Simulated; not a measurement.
Single-point calculation, with input and output: C₅H₁₂OZn

- system: C₅H₁₂OZn
- method: RKS PBE0-D4/def2-TZVPP

The geometry is the product side of a reaction. The reaction was set up to form Zn1–O4 and C2–C5 and to break Zn1–C2 (atoms counted from 1 in the order of the input); sticks are drawn by distance alone. The geometry comes from this level: PBE0-D4/def2-TZVP.

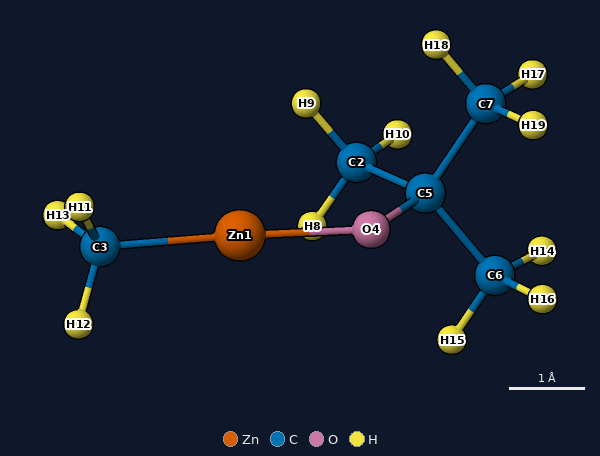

**Figure 1.** The input geometry (ball-and-stick view, seen at a tilt; atoms are numbered from 1 in the order of the input). Sticks mark near contacts. Bond lengths as drawn: C–C 1.53 Å, C–H 1.09 to 1.10 Å, C–O 1.41 Å, C–Zn 1.92 Å and O–Zn 1.78 Å.

### Results in brief

| quantity | value |
| --- | --- |
| outcome | converged |
| total energy | −55836.1268 eV |
| mean-field energy | −55835.7745 eV |
| dispersion energy | −0.3523 eV |
| SCF solution under orbital rotations | stable |
| HOMO | −7.06 eV |
| LUMO | −0.08 eV |
| hardware | 5 CPU threads and a GPU, shared host |
| wall time | 8 s (CPU time 4 s; the host was busy) |
| peak memory | 0.97 GiB |

### The input
```yaml
crystal:
  periodic: [false, false, false]
  atoms:
    - {symbol: Zn, position_ang: [-1.161905, 0.689541, -1.412249]}
    - {symbol: C, position_ang: [0.025447, -1.304533, 0.563102]}
    - {symbol: C, position_ang: [-2.524415, 0.516573, -2.754727]}
    - {symbol: O, position_ang: [0.106998, 0.989480, -0.201329]}
    - {symbol: C, position_ang: [0.687255, 0.065008, 0.685205]}
    - {symbol: C, position_ang: [0.509919, 0.599227, 2.102787]}
    - {symbol: C, position_ang: [2.171335, -0.047527, 0.351086]}
    - {symbol: H, position_ang: [-1.043524, -1.231413, 0.791029]}
    - {symbol: H, position_ang: [0.145245, -1.695684, -0.453622]}
    - {symbol: H, position_ang: [0.461931, -2.034041, 1.250334]}
    - {symbol: H, position_ang: [-2.148950, 0.832907, -3.729936]}
    - {symbol: H, position_ang: [-3.393141, 1.128953, -2.504961]}
    - {symbol: H, position_ang: [-2.849662, -0.522793, -2.833954]}
    - {symbol: H, position_ang: [0.983200, -0.053441, 2.841254]}
    - {symbol: H, position_ang: [-0.552775, 0.682802, 2.343295]}
    - {symbol: H, position_ang: [0.954457, 1.593293, 2.180089]}
    - {symbol: H, position_ang: [2.690284, -0.717013, 1.042394]}
    - {symbol: H, position_ang: [2.301347, -0.429751, -0.664596]}
    - {symbol: H, position_ang: [2.636954, 0.938412, 0.404799]}
basis:
  gaussian: {orbitals: def2-TZVPP}
hamiltonian: {xc: pbe0, dispersion: d4}
output: {orbitals: {seedname: orbitals}}
```

Launch command:
```bash
dft run in.yaml --threads 5 --pin off --events-out ev --progress --plain --max-ram 66560MiB --backend cuda --devices 0, --max-vram 37GiB
```

### The program's output
```
Functional definition: PBE0
  name "PBE0"
  cite "Adamo & Barone, J. Chem. Phys. 110, 6158 (1999) doi:10.1063/1.478522"
  cite "Perdew, Burke & Ernzerhof, Phys. Rev. Lett. 77, 3865 (1996) doi:10.1103/PhysRevLett.77.3865"
  parent pbe
  parameter a = 0.25
  parameter kappa = 0.804
  parameter beta = 0.06672455060314922
  exchange = (1 - a)*pbe_x(kappa = kappa, mu = beta*pi^2/3) + a*exact_x
  correlation = pbe_c(beta = beta)
2343 factors; their error is unknown
mean field evaluation 1: about -55814.9570 eV, gradient 1.0e2 eV
mean field evaluation 2: about -55777.5432 eV, gradient 1.7e2 eV
mean field evaluation 4: about -55835.5536 eV, gradient 9.1e0 eV
mean field evaluation 8: about -55835.7086 eV, gradient 1.0e-1 eV
mean field evaluation 16: about -55835.7745 eV, gradient 2.3e-4 eV
mean field -55835.77446037 eV, -2051.9268645714 hartree, gradient 5.2e-5 eV, S^2 0.000000; 0 other end points of the search recorded, 0 dependent functions left out
reference -55835.77450615 eV, -2051.9268662538 hartree; 40, 40 occupied and 378, 378 virtual orbitals, 2343 factors
Total energy: -55836.12681261 eV, -2051.9398132773 hartree
```

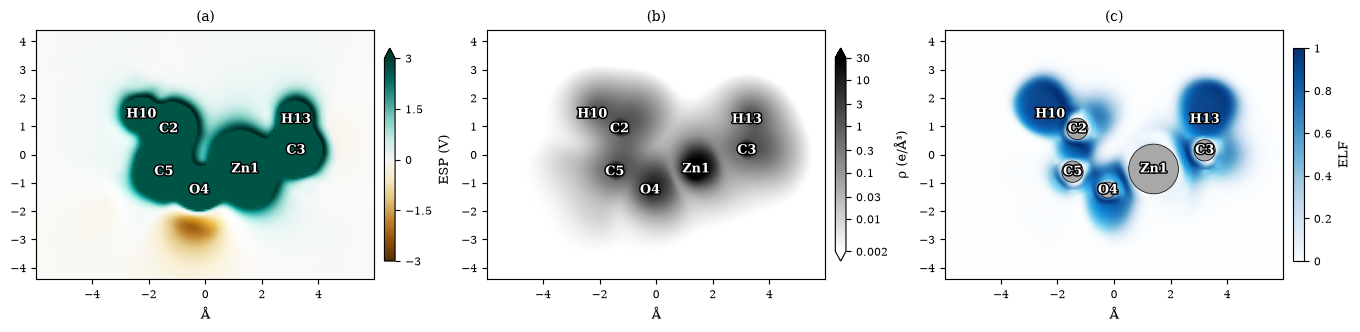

**Figure 2.** (a) molecular electrostatic potential; (b) electron density; (c) ELF on the plane of atoms Zn1, O4 and C5. Grey discs, where drawn, cover atomic cores. The section cuts through Zn, C, O and H sites. Zn–O (1.78 Å): ρ is about 0.91 e/Å³ halfway; the ELF peaks at about 0.85 in the valence shell of O, 0.6 Å from its nucleus, and is about 0.20 at the midpoint.

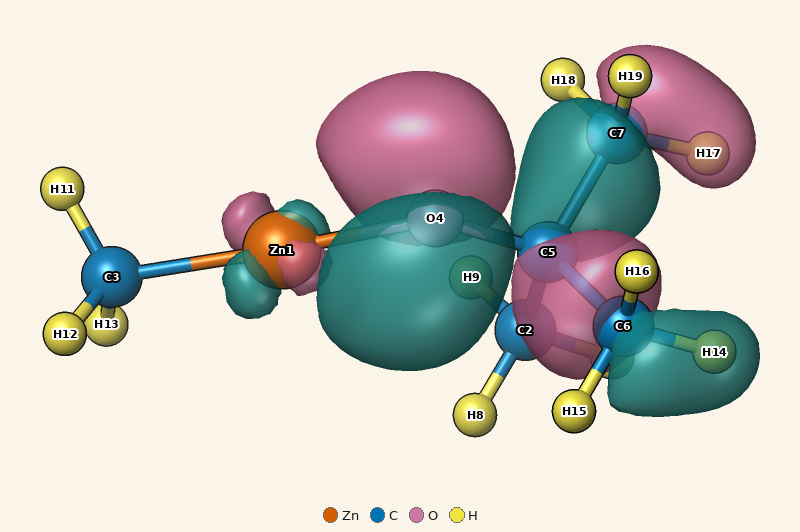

**Figure 3.** The HOMO at ±0.08 Å⁻³ᐟ² (teal and pink are the two phases), seen at a tilt. Its energy is −7.06 eV.

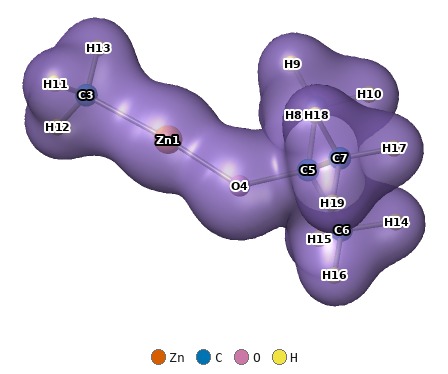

**Figure 4.** Isosurface of the electron density at 0.2 e/Å³ (purple), seen at an oblique angle. At this value the surface is in one piece. On the grid the lowest density along these lines, outside the cores, is 1.8 e/Å³ (C–O, 1.41 Å), 1.7 e/Å³ (C–C, 1.53 Å), 0.91 e/Å³ (Zn–O, 1.78 Å) and 0.81 e/Å³ (C–Zn, 1.92 Å).

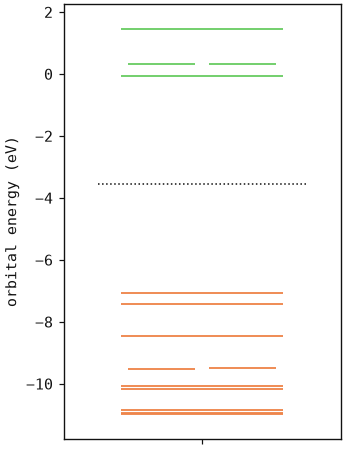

**Figure 5.** Orbital energies near the frontier; the dotted line parts filled from empty levels, and levels within 0.02 eV of each other stand side by side. Highest filled −7.06 eV, lowest empty −0.08 eV, 6.98 eV apart.

Hardware used: one NVIDIA H100 GPU, with 5 threads of AMD EPYC 7R13. The machine and GPU were shared, and the program was a development build.
